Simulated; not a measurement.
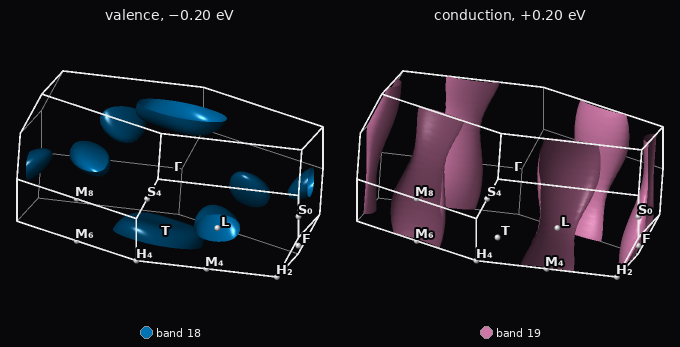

YTlO2 in space group R-3m: constant-energy surfaces at both band edges (energies from each edge).

Computed with DFT PBEsol, scalar-relativistic, plane waves, PAW; levels and slopes on a k mesh at the converged density. No spin polarisation. Mesh 18×18×18, interpolated with the band slopes. Cell and positions as given, without relaxation (residual pressure −5 GPa). The cell comes from a database of computed structures, not from a measurement.

Masses come from a second pass at points close to the extrema; at the energies drawn a band may no longer be parabolic.

> Is the gap direct or indirect, and how large does the calculation make it?

The gap is indirect, 1.46 eV at this level of theory, which underestimates gaps and can reorder valleys that lie close.

> Give the valleys and their effective masses.

Valence band (extrema up to 0.20 eV from the edge): one maximum at T, principal masses 0.24, 2.20 and 2.20 mₑ; three equivalent maxima at L, 0.09 eV below the edge, principal masses 0.27, 1.00 and 1.14 mₑ. Band 18 forms the valence edge.
Conduction band (extrema up to 0.20 eV from the edge): three equivalent minima at F, principal masses 0.33, 1.28 and 2.63 mₑ. Band 19 forms the conduction edge. The surfaces also take in L, where this band lies 0.13 eV above its edge.

Spin-orbit coupling, left out here, can change the gap, its kind, the place of the band edges and the masses, since the compound holds Y and Tl. The mesh is coarse (steps of 0.12 Å⁻¹).

Time for the whole run: 72 s on 1 thread of Arm Neoverse V2 (shared host), peak memory 0.83 GiB.
